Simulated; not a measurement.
# ZnH₂O₂: absorption of a single sheet

A sheet of ZnH₂O₂, a = 3.236 Å in the plane. Its cell was built from a single layer of MgH₂O₂, with all Mg replaced by Zn. The program computed the response with PBE and spin–orbit coupling, from independent transitions between the bands, on a mesh of 14 × 14 × 1 k-points, with Gaussian lines of 0.08 eV full width, widened afterwards by a Gaussian of 0.20 eV. The curve is for a free sheet in a vacuum, with light falling on it at a right angle.

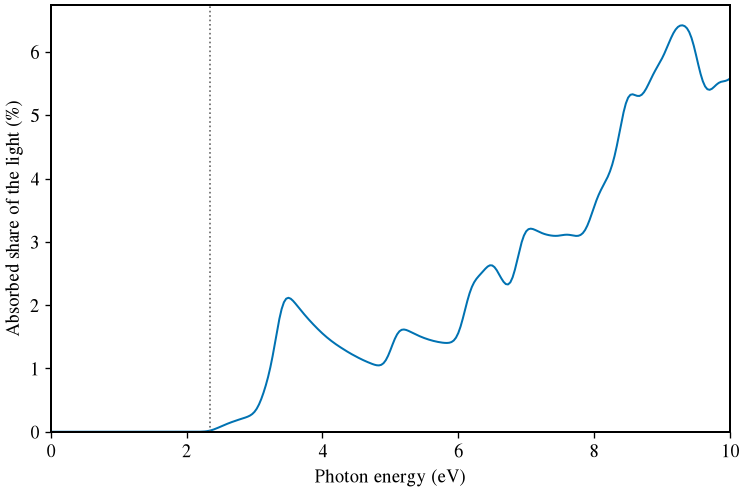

The dotted line marks the smallest vertical gap on the mesh, 2.35 eV. In the range drawn absorption is strongest at 9.3 eV, where the sheet takes up 6.4 % of the light. The first maximum lies at 3.5 eV with 2.1 %. At 3 eV it absorbs 0.3 %.

Weak waves in the curves can still stem from the k-mesh. The attraction between electron and hole, which binds excitons especially strongly in sheets, is left out. Local fields are left out too. PBE as a rule gives too small a gap, which the missing attraction, strong in sheets, offsets in part. Whether the sheet is stable in this form isn't tested.

The run (SCF and optical response, PBE, spin-orbit, ZnH2O2, 5 atoms, k-mesh 9×9×1, cutoff 420 eV, dense mesh 14×14×1) took 91 s on 4 threads of Intel Xeon 6975P-C (Granite Rapids), shared host.
